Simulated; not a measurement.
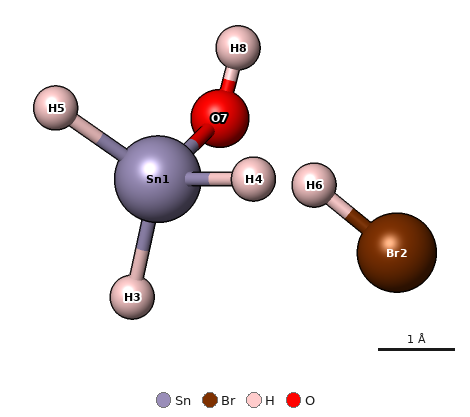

The starting structure (ball-and-stick view, seen at a tilt; atoms are numbered from 1 in the order of the input). Sticks mark near contacts. Bond lengths as drawn: Br–H 1.41 Å, H–O 0.97 Å, H–Sn 1.70 to 1.71 Å and O–Sn 1.96 Å.

**SnH₅BrO: geometry relaxation**

The run: geometry relaxation of SnH₅BrO. Method and program: RKS PBE0-D4/def2-TZVP.

The geometry is a transition state displaced along its imaginary mode. The reaction was set up to form Sn1–O7 and Br2–H6 and to break Sn1–Br2 and H6–O7 (atoms counted from 1 in the order of the input); sticks are drawn by distance alone. Figures and captions count atoms from 1; the log counts them from 0 in places.

Input:
```yaml
crystal:
  periodic: [false, false, false]
  atoms:
    - {symbol: Sn, position_ang: [-0.976982, -0.455405, -0.302703]}
    - {symbol: Br, position_ang: [2.820159, -0.165032, 0.068250]}
    - {symbol: H, position_ang: [-0.382762, -0.706071, -1.878739]}
    - {symbol: H, position_ang: [-0.523795, -1.699844, 0.777912]}
    - {symbol: H, position_ang: [-2.601275, 0.029114, -0.192475]}
    - {symbol: H, position_ang: [1.576943, 0.500270, 0.173752]}
    - {symbol: O, position_ang: [0.136476, 1.057420, 0.243067]}
    - {symbol: H, position_ang: [-0.048862, 1.439447, 1.110936]}
basis:
  gaussian: {orbitals: def2-TZVP}
hamiltonian: {xc: pbe0, dispersion: d4}
relax: {f_tol: 0.005, max_steps: 200}
```

Command:
```bash
dft run in.yaml --threads 4 --pin off --events-out ev --progress --plain --max-ram 9574MiB
```

The program's output:
```
Functional definition: PBE0
  name "PBE0"
  cite "Adamo & Barone, J. Chem. Phys. 110, 6158 (1999) doi:10.1063/1.478522"
  cite "Perdew, Burke & Ernzerhof, Phys. Rev. Lett. 77, 3865 (1996) doi:10.1103/PhysRevLett.77.3865"
  parent pbe
  parameter a = 0.25
  parameter kappa = 0.804
  parameter beta = 0.06672455060314922
  exchange = (1 - a)*pbe_x(kappa = kappa, mu = beta*pi^2/3) + a*exact_x
  correlation = pbe_c(beta = beta)
1245 factors; their error is unknown
mean field evaluation 1: about -77991.7732 eV, gradient 5.4e1 eV
mean field evaluation 2: about -77977.7161 eV, gradient 1.0e2 eV
mean field evaluation 4: about -77996.3857 eV, gradient 3.3e0 eV
mean field evaluation 8: about -77996.9208 eV, gradient 1.1e-1 eV
mean field -77996.92082762 eV, -2866.3339722034 hartree, gradient 5.9e-5 eV, S^2 0.000000; 0 other end points of the search recorded, 0 dependent functions left out
the calculation of the forces begins
reference -77996.92086321 eV, -2866.3339735113 hartree; 35, 35 occupied and 124, 124 virtual orbitals, 1245 factors
relax step   1: F+E_penalty+E_count = -77997.05117000 eV  Δ(F+E_penalty+E_count) = +0.000e0 eV  max|allowed force component| = 1.711e0 eV/Å  Δτ_max = 0.0000 Å  (25 SCF iters, accepted)
these checks for a lower state are left out or cut short: starts, cluster_reference, orbital_swaps, neighbouring_geometries, increment
1245 factors; their error is unknown
mean field evaluation 16: about -77996.4853 eV, gradient 5.7e0 eV
mean field -77997.04212662 eV, -2866.3384298594 hartree, gradient 6.3e-6 eV, S^2 0.000000; 0 other end points of the search recorded, 0 dependent functions left out
[... from here on the field's lines of each further geometry are left out, up to the last ...]
relax step   2: F+E_penalty+E_count = -77997.16768994 eV  Δ(F+E_penalty+E_count) = -1.165e-1 eV  max|allowed force component| = 2.285e-1 eV/Å  Δτ_max = 0.1751 Å  (31 SCF iters, accepted)
relax step   3: F+E_penalty+E_count = -77997.17909630 eV  Δ(F+E_penalty+E_count) = -1.141e-2 eV  max|allowed force component| = 6.618e-2 eV/Å  Δτ_max = 0.0475 Å  (31 SCF iters, accepted)
relax step   4: F+E_penalty+E_count = -77997.17966840 eV  Δ(F+E_penalty+E_count) = -5.721e-4 eV  max|allowed force component| = 3.279e-2 eV/Å  Δτ_max = 0.0075 Å  (32 SCF iters, accepted)
relax step   5: F+E_penalty+E_count = -77997.18008387 eV  Δ(F+E_penalty+E_count) = -4.155e-4 eV  max|allowed force component| = 1.948e-2 eV/Å  Δτ_max = 0.0206 Å  (32 SCF iters, accepted)
relax step   6: F+E_penalty+E_count = -77997.18058796 eV  Δ(F+E_penalty+E_count) = -5.041e-4 eV  max|allowed force component| = 3.137e-2 eV/Å  Δτ_max = 0.0456 Å  (31 SCF iters, accepted)
relax step   7: F+E_penalty+E_count = -77997.18071775 eV  Δ(F+E_penalty+E_count) = -1.298e-4 eV  max|allowed force component| = 2.007e-2 eV/Å  Δτ_max = 0.0392 Å  (31 SCF iters, accepted)
relax step   8: F+E_penalty+E_count = -77997.18081095 eV  Δ(F+E_penalty+E_count) = -9.320e-5 eV  max|allowed force component| = 1.530e-2 eV/Å  Δτ_max = 0.0075 Å  (30 SCF iters, accepted)
relax step   9: F+E_penalty+E_count = -77997.18089658 eV  Δ(F+E_penalty+E_count) = -8.564e-5 eV  max|allowed force component| = 4.613e-3 eV/Å  Δτ_max = 0.0155 Å  (31 SCF iters, accepted)
relax step  10: F+E_penalty+E_count = -77997.18097814 eV  Δ(F+E_penalty+E_count) = -8.156e-5 eV  max|allowed force component| = 1.084e-2 eV/Å  Δτ_max = 0.0428 Å  (32 SCF iters, accepted)
relax step  11: F+E_penalty+E_count = -77997.18097811 eV  Δ(F+E_penalty+E_count) = +3.868e-8 eV  max|allowed force component| = 1.292e-2 eV/Å  Δτ_max = 0.0292 Å  (32 SCF iters, rejected (line search))
relax step  12: F+E_penalty+E_count = -77997.18103388 eV  Δ(F+E_penalty+E_count) = -5.574e-5 eV  max|allowed force component| = 4.412e-3 eV/Å  Δτ_max = 0.0143 Å  (32 SCF iters, accepted)
relax step  13: F+E_penalty+E_count = -77997.18106514 eV  Δ(F+E_penalty+E_count) = -3.126e-5 eV  max|allowed force component| = 6.418e-3 eV/Å  Δτ_max = 0.0220 Å  (32 SCF iters, accepted)
relax step  14: F+E_penalty+E_count = -77997.18108122 eV  Δ(F+E_penalty+E_count) = -1.608e-5 eV  max|allowed force component| = 9.019e-3 eV/Å  Δτ_max = 0.0171 Å  (32 SCF iters, accepted)
relax step  15: F+E_penalty+E_count = -77997.18109101 eV  Δ(F+E_penalty+E_count) = -9.792e-6 eV  max|allowed force component| = 7.101e-3 eV/Å  Δτ_max = 0.0083 Å  (32 SCF iters, accepted)
the calculation of the forces begins
reference -77997.05910384 eV, -2866.3390537608 hartree; 35, 35 occupied and 124, 124 virtual orbitals, 1245 factors
relax step  16: F+E_penalty+E_count = -77997.18109430 eV  Δ(F+E_penalty+E_count) = -3.287e-6 eV  max|allowed force component| = 3.203e-3 eV/Å  Δτ_max = 0.0017 Å  (33 SCF iters, accepted)
1245 factors; their error is unknown
mean field evaluation 128: about -77991.9189 eV, gradient 5.3e1 eV
```

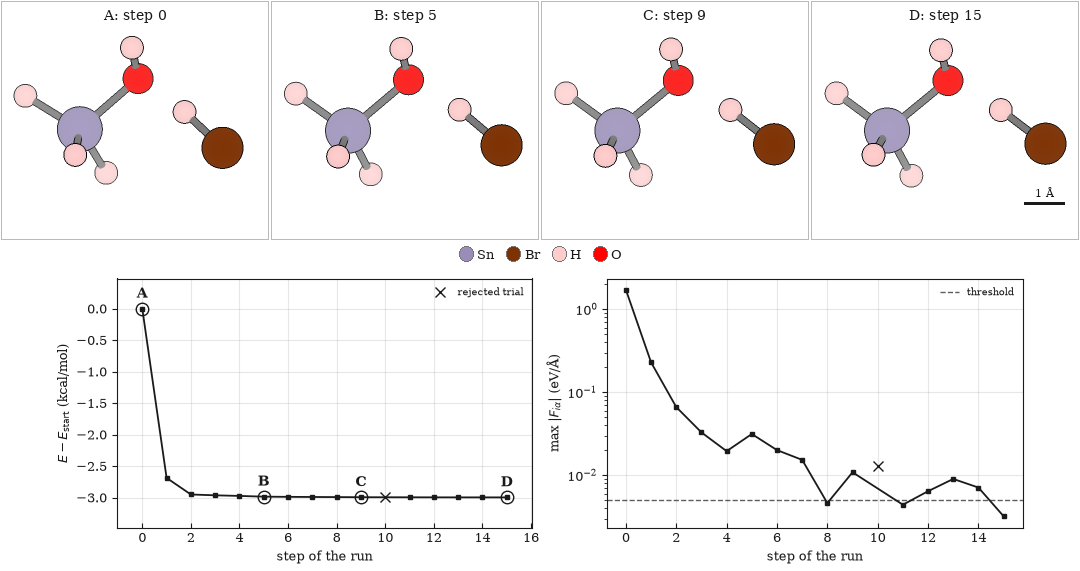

Frames of the relaxation (ball-and-stick view, seen at a tilt) above the curves, on which the letters mark them (the first geometry is step 0 here and step 1 in the log).

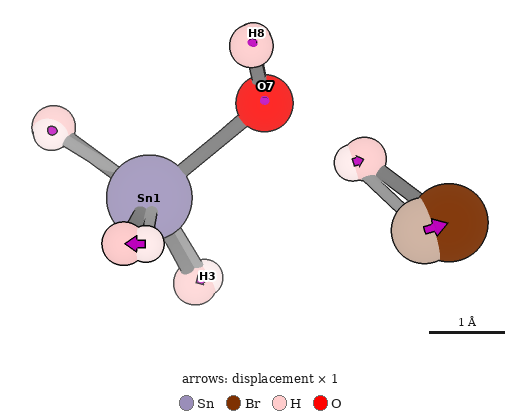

Start (faint) and end (solid) with the displacements as pink arrows, at true length (ball-and-stick view, seen at a tilt). The two geometries are laid on each other by the best rigid fit. Br2 moves most after the best rigid fit: 0.35 Å. Largest moves by element: Br 0.35 Å, H 0.30 Å, O 0.08 Å, Sn 0.08 Å. Among the contacts that change: Br2–H6 1.414 → 1.485 Å, Sn1–O7 1.956 → 2.001 Å, Sn1–H3 1.703 → 1.692 Å, Sn1–H4 1.709 → 1.701 Å. Among the angles that change: H4–Sn1–O7 103.6° → 106.9°, H4–Sn1–H5 114.8° → 112.4°, H5–Sn1–O7 107.8° → 105.3°. Over 15 geometry steps the energy falls by 3.00 kcal/mol. The largest force component goes from 1.7 to 0.0032 eV/Å. The line search rejected the trial step at point 10 (counted from 0) and went back. (Atoms are counted from 1 in the order of the input.)

```
mean field -77997.05906739 eV, -2866.3390524212 hartree, gradient 5.4e-6 eV, S^2 0.000000; 1 other end points of the search recorded, 0 dependent functions left out
the calculation of the forces begins
reference -77997.05910384 eV, -2866.3390537608 hartree; 35, 35 occupied and 124, 124 virtual orbitals, 1245 factors
Total energy: -77997.18113075 eV, -2866.3435381667 hartree
Atom 0 at    -1.033553    -0.505802    -0.309298 Å, force    -0.000212    -0.001648    -0.000917 eV/Å
Atom 1 at     3.088065     0.050877     0.034474 Å, force    -0.000420    -0.000165    -0.000005 eV/Å
Atom 2 at    -0.471100    -0.815205    -1.874889 Å, force     0.000329     0.000268     0.000373 eV/Å
Atom 3 at    -0.809290    -1.785547     0.789016 Å, force    -0.000289     0.000256    -0.000089 eV/Å
Atom 4 at    -2.611891     0.131709    -0.247593 Å, force     0.000182     0.000009     0.000246 eV/Å
Atom 5 at     1.713097     0.593133     0.178147 Å, force     0.000235    -0.000140    -0.000521 eV/Å
Atom 6 at     0.162853     0.985486     0.281117 Å, force    -0.000575     0.001951     0.003203 eV/Å
Atom 7 at    -0.038280     1.345249     1.149025 Å, force     0.000750    -0.000531    -0.002290 eV/Å
Dipole moment:    -0.972545    -0.102394     0.146787 e Å
```

Trajectory as extended XYZ (Å, eV, eV/Å), 16 frames, from step=1 to step=16:
```
8
Properties=species:S:1:pos:R:3:forces:R:3 step=1 energy=-77997.05117
Sn   -0.9770   -0.4554   -0.3027   -0.1823  -0.8913  -0.3229
Br    2.8202   -0.1650    0.0683    1.7114  -0.9061  -0.1477
H    -0.3828   -0.7061   -1.8787   -0.1658  -0.0008   0.0824
H    -0.5238   -1.6998    0.7779   -0.1837   0.0155  -0.0642
H    -2.6013    0.0291   -0.1925   -0.0400   0.0150   0.0114
H     1.5769    0.5003    0.1738   -1.1807   0.8127   0.1464
O     0.1365    1.0574    0.2431   -0.0056   1.0592   0.5719
H    -0.0489    1.4394    1.1109    0.0468  -0.1042  -0.2773
8
Properties=species:S:1:pos:R:3:forces:R:3 step=2 energy=-77997.16769
Sn   -0.9654   -0.4853   -0.3084   -0.2039  -0.1464   0.0217
Br    2.9708   -0.1185    0.0870    0.2285  -0.1250  -0.0241
H    -0.4993   -0.7410   -1.9162    0.0828   0.0102   0.0447
H    -0.6784   -1.7809    0.7644    0.0886   0.0824  -0.0549
H    -2.5899    0.0136   -0.1876   -0.0173   0.0892   0.0225
H     1.6720    0.5665    0.2003   -0.1690   0.1461   0.0334
O     0.1502    1.0752    0.2544    0.0254   0.0324   0.0309
H    -0.0601    1.4704    1.1061   -0.0351  -0.0889  -0.0742
8
Properties=species:S:1:pos:R:3:forces:R:3 step=3 energy=-77997.17910
Sn   -0.9973   -0.4951   -0.3108   -0.0604   0.0249   0.0022
Br    2.9958   -0.1143    0.0874   -0.0167   0.0245   0.0047
H    -0.4831   -0.7483   -1.9026   -0.0077  -0.0067  -0.0078
H    -0.6548   -1.7733    0.7561   -0.0085  -0.0083   0.0081
H    -2.6092    0.0557   -0.1769    0.0662  -0.0184  -0.0015
H     1.6869    0.5777    0.2040   -0.0047  -0.0170  -0.0041
O     0.1430    1.0518    0.2478    0.0442   0.0258   0.0129
H    -0.0814    1.4459    1.0950   -0.0124  -0.0249  -0.0146
8
Properties=species:S:1:pos:R:3:forces:R:3 step=4 energy=-77997.17967
Sn   -0.9973   -0.4947   -0.3120   -0.0048  -0.0022  -0.0024
Br    2.9985   -0.1075    0.0889   -0.0024   0.0141   0.0028
H    -0.4873   -0.7519   -1.9048   -0.0040  -0.0048  -0.0003
H    -0.6601   -1.7729    0.7574   -0.0030  -0.0029   0.0009
H    -2.6030    0.0586   -0.1760    0.0009   0.0047   0.0012
H     1.6863    0.5775    0.2037   -0.0129  -0.0056  -0.0012
O     0.1449    1.0514    0.2469    0.0328   0.0052  -0.0027
H    -0.0820    1.4394    1.0959   -0.0066  -0.0086   0.0017
8
Properties=species:S:1:pos:R:3:forces:R:3 step=5 energy=-77997.18008
Sn   -1.0007   -0.4952   -0.3136    0.0180  -0.0045  -0.0007
Br    3.0094   -0.0908    0.0936    0.0019   0.0063   0.0016
H    -0.4952   -0.7588   -1.9068   -0.0009  -0.0016   0.0007
H    -0.6691   -1.7738    0.7574   -0.0016  -0.0005  -0.0014
H    -2.6018    0.0665   -0.1755   -0.0180   0.0109   0.0017
H     1.6873    0.5761    0.2034   -0.0118   0.0043   0.0008
O     0.1490    1.0468    0.2451    0.0105  -0.0195  -0.0125
H    -0.0790    1.4292    1.0963    0.0019   0.0046   0.0099
8
Properties=species:S:1:pos:R:3:forces:R:3 step=6 energy=-77997.18059
Sn   -1.0108   -0.4998   -0.3157   -0.0010   0.0004  -0.0004
Br    3.0312   -0.0533    0.1077    0.0105   0.0003   0.0036
H    -0.5114   -0.7702   -1.9098   -0.0011  -0.0006   0.0018
H    -0.6905   -1.7818    0.7548   -0.0018   0.0018  -0.0013
H    -2.6053    0.0830   -0.1733    0.0003  -0.0002  -0.0009
H     1.6898    0.5798    0.2049   -0.0110  -0.0004  -0.0127
O     0.1565    1.0301    0.2387    0.0204  -0.0173  -0.0215
H    -0.0596    1.4121    1.0927   -0.0163   0.0160   0.0314
8
Properties=species:S:1:pos:R:3:forces:R:3 step=7 energy=-77997.18072
Sn   -1.0195   -0.5022   -0.3171    0.0001   0.0040   0.0065
Br    3.0527   -0.0246    0.1236   -0.0164   0.0092  -0.0064
H    -0.5241   -0.7776   -1.9115    0.0009   0.0006   0.0001
H    -0.7077   -1.7861    0.7536   -0.0030  -0.0013  -0.0013
H    -2.6090    0.0940   -0.1729    0.0046  -0.0008  -0.0013
H     1.6944    0.5806    0.1935    0.0173  -0.0080   0.0116
O     0.1629    1.0162    0.2376   -0.0090   0.0042   0.0110
H    -0.0498    1.3995    1.0932    0.0056  -0.0078  -0.0201
8
Properties=species:S:1:pos:R:3:forces:R:3 step=8 energy=-77997.18081
Sn   -1.0199   -0.5025   -0.3165    0.0033   0.0000  -0.0011
Br    3.0552   -0.0217    0.1176   -0.0115   0.0053   0.0000
H    -0.5239   -0.7777   -1.9107    0.0009  -0.0009   0.0000
H    -0.7109   -1.7875    0.7536   -0.0016  -0.0008   0.0000
H    -2.6087    0.0947   -0.1739   -0.0001   0.0022   0.0005
H     1.6960    0.5787    0.2005    0.0134  -0.0041  -0.0026
O     0.1641    1.0144    0.2383   -0.0068   0.0014   0.0153
H    -0.0520    1.4016    1.0910    0.0024  -0.0032  -0.0122
8
Properties=species:S:1:pos:R:3:forces:R:3 step=9 energy=-77997.18090
Sn   -1.0206   -0.5035   -0.3150    0.0006   0.0030   0.0014
Br    3.0584   -0.0148    0.1041   -0.0021   0.0018  -0.0008
H    -0.5145   -0.7816   -1.9055    0.0002  -0.0011  -0.0005
H    -0.7239   -1.7893    0.7578   -0.0005   0.0004   0.0001
H    -2.6083    0.0997   -0.1827    0.0003   0.0000  -0.0009
H     1.6989    0.5807    0.1982    0.0046  -0.0013   0.0000
O     0.1637    1.0105    0.2458   -0.0021  -0.0043  -0.0037
H    -0.0537    1.3983    1.0974   -0.0011   0.0014   0.0044
8
Properties=species:S:1:pos:R:3:forces:R:3 step=10 energy=-77997.18098
Sn   -1.0258   -0.5043   -0.3118   -0.0008  -0.0040   0.0020
Br    3.0724    0.0089    0.0714   -0.0045   0.0034   0.0002
H    -0.4964   -0.7946   -1.8927    0.0008   0.0023   0.0025
H    -0.7581   -1.7902    0.7695   -0.0035   0.0050  -0.0019
H    -2.6112    0.1118   -0.2099    0.0085  -0.0004   0.0020
H     1.7081    0.5852    0.1927    0.0044  -0.0038   0.0014
O     0.1644    0.9983    0.2644   -0.0054   0.0007  -0.0108
H    -0.0535    1.3847    1.1165    0.0004  -0.0031   0.0047
8
Properties=species:S:1:pos:R:3:forces:R:3 step=11 energy=-77997.18098 accepted=F
Sn   -1.0286   -0.5074   -0.3115   -0.0088   0.0072   0.0101
Br    3.0825    0.0295    0.0533   -0.0129   0.0048   0.0013
H    -0.4838   -0.8019   -1.8867   -0.0033  -0.0034   0.0094
H    -0.7851   -1.7904    0.7794    0.0026   0.0029  -0.0106
H    -2.6094    0.1227   -0.2229    0.0051  -0.0055  -0.0063
H     1.7120    0.5875    0.1876    0.0089  -0.0028   0.0011
O     0.1639    0.9895    0.2727    0.0048   0.0061   0.0020
H    -0.0516    1.3705    1.1281    0.0036  -0.0092  -0.0069
8
Properties=species:S:1:pos:R:3:forces:R:3 step=12 energy=-77997.18103
Sn   -1.0275   -0.5055   -0.3112   -0.0029   0.0005  -0.0014
Br    3.0768    0.0205    0.0644   -0.0034   0.0014  -0.0003
H    -0.4903   -0.7994   -1.8887   -0.0009   0.0004   0.0007
H    -0.7716   -1.7908    0.7732    0.0000   0.0021   0.0011
H    -2.6100    0.1183   -0.2163    0.0017  -0.0022  -0.0010
H     1.7087    0.5866    0.1887    0.0037  -0.0006   0.0020
O     0.1638    0.9950    0.2669   -0.0010   0.0028   0.0015
H    -0.0501    1.3753    1.1229    0.0028  -0.0044  -0.0027
8
Properties=species:S:1:pos:R:3:forces:R:3 step=13 energy=-77997.18106
Sn   -1.0304   -0.5063   -0.3108   -0.0045   0.0002   0.0018
Br    3.0839    0.0362    0.0507   -0.0046   0.0013  -0.0002
H    -0.4818   -0.8063   -1.8832   -0.0009  -0.0012   0.0032
H    -0.7910   -1.7885    0.7813    0.0018   0.0001  -0.0027
H    -2.6106    0.1249   -0.2297    0.0002  -0.0010  -0.0027
H     1.7116    0.5892    0.1839    0.0041  -0.0004   0.0016
O     0.1638    0.9891    0.2736    0.0004   0.0060   0.0054
H    -0.0455    1.3616    1.1343    0.0036  -0.0049  -0.0064
8
Properties=species:S:1:pos:R:3:forces:R:3 step=14 energy=-77997.18108
Sn   -1.0331   -0.5066   -0.3095   -0.0019  -0.0007  -0.0012
Br    3.0884    0.0478    0.0389   -0.0063   0.0016   0.0006
H    -0.4742   -0.8123   -1.8773   -0.0019  -0.0011   0.0031
H    -0.8048   -1.7878    0.7865   -0.0006   0.0024  -0.0029
H    -2.6113    0.1310   -0.2416    0.0016  -0.0031  -0.0010
H     1.7134    0.5913    0.1804    0.0048  -0.0008  -0.0001
O     0.1633    0.9852    0.2791    0.0009   0.0057   0.0090
H    -0.0418    1.3512    1.1435    0.0035  -0.0041  -0.0075
8
Properties=species:S:1:pos:R:3:forces:R:3 step=15 energy=-77997.18109
Sn   -1.0336   -0.5059   -0.3094   -0.0029  -0.0038  -0.0008
Br    3.0892    0.0521    0.0344   -0.0034   0.0006   0.0004
H    -0.4713   -0.8157   -1.8750   -0.0002   0.0011   0.0018
H    -0.8108   -1.7862    0.7887    0.0011   0.0015  -0.0006
H    -2.6118    0.1321   -0.2469    0.0011   0.0002  -0.0010
H     1.7136    0.5929    0.1785    0.0027  -0.0004  -0.0009
O     0.1632    0.9850    0.2812   -0.0003   0.0031   0.0071
H    -0.0386    1.3456    1.1487    0.0019  -0.0024  -0.0061
8
Properties=species:S:1:pos:R:3:forces:R:3 step=16 energy=-77997.18109
Sn   -1.0336   -0.5058   -0.3093   -0.0002  -0.0016  -0.0009
Br    3.0881    0.0509    0.0345   -0.0004  -0.0002   0.0000
H    -0.4711   -0.8152   -1.8749    0.0003   0.0003   0.0004
H    -0.8093   -1.7855    0.7890   -0.0003   0.0003  -0.0001
H    -2.6119    0.1317   -0.2476    0.0002   0.0000   0.0002
H     1.7131    0.5931    0.1781    0.0002  -0.0001  -0.0005
O     0.1629    0.9855    0.2811   -0.0006   0.0020   0.0032
H    -0.0383    1.3452    1.1490    0.0008  -0.0005  -0.0023
```

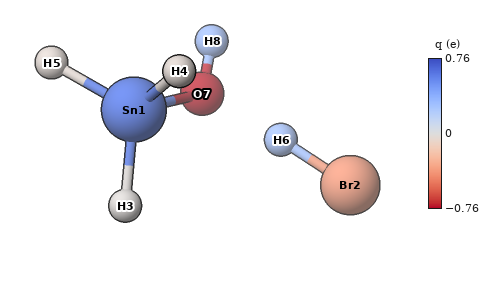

Mulliken charges, as the colour of each atom (ball-and-stick view, seen at a tilt; atoms are numbered from 1 in the order of the input; Mulliken charges depend strongly on the basis). By element: Sn +0.55, Br −0.38, H −0.04 to +0.34 and O −0.72 e.

Results in brief:

| quantity | value |
| --- | --- |
| outcome | converged |
| total energy | −77997.1811 eV |
| mean-field energy | −77997.0591 eV |
| dispersion energy | −0.1220 eV |
| SCF solution under orbital rotations | stable |
| largest force (length of the vector) at the end | 0.004 eV/Å |
| dipole moment | 4.75 D |
| hardware | 4 threads of Arm Neoverse V1, 23 GiB of memory available, shared host |
| wall time | 44 s (CPU time 2.7 min) |
| peak memory | 0.42 GiB |
